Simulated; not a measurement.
# Which axis? Three views of HgSe

HgSe, trigonal, space group P3₂21 (No. 154), with a = 4.175 Å and c = 9.580 Å. The picture shows the structure after relaxing cell and atoms with LDA.

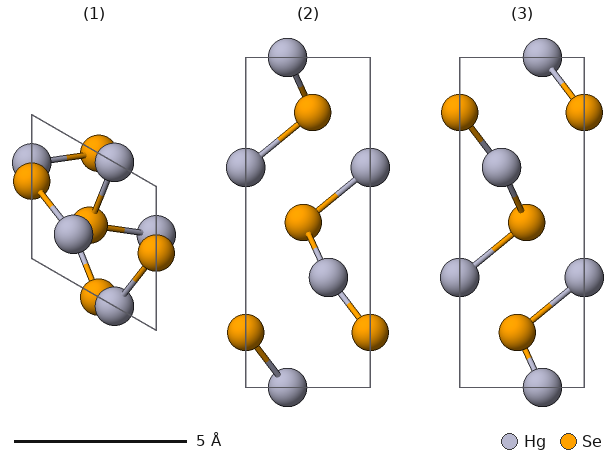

**Which panel looks down c?** Panel (1). Down c the outline of a hexagonal cell is a rhombus with angles of 60° and 120°, 4.18 Å on a side. The other two show rectangles of 3.62 by 9.58 Å, since a and b make an angle of 120° and so one of them is seen foreshortened.

This is not the usual form of HgSe, which has the space group F4̄3m.

Run time: 39 s on 1 thread of AMD EPYC 9R45 (Zen 5), shared host (cell relaxation, LDA, HgSe, 6 atoms, k-mesh 7×7×3, cutoff 420 eV).
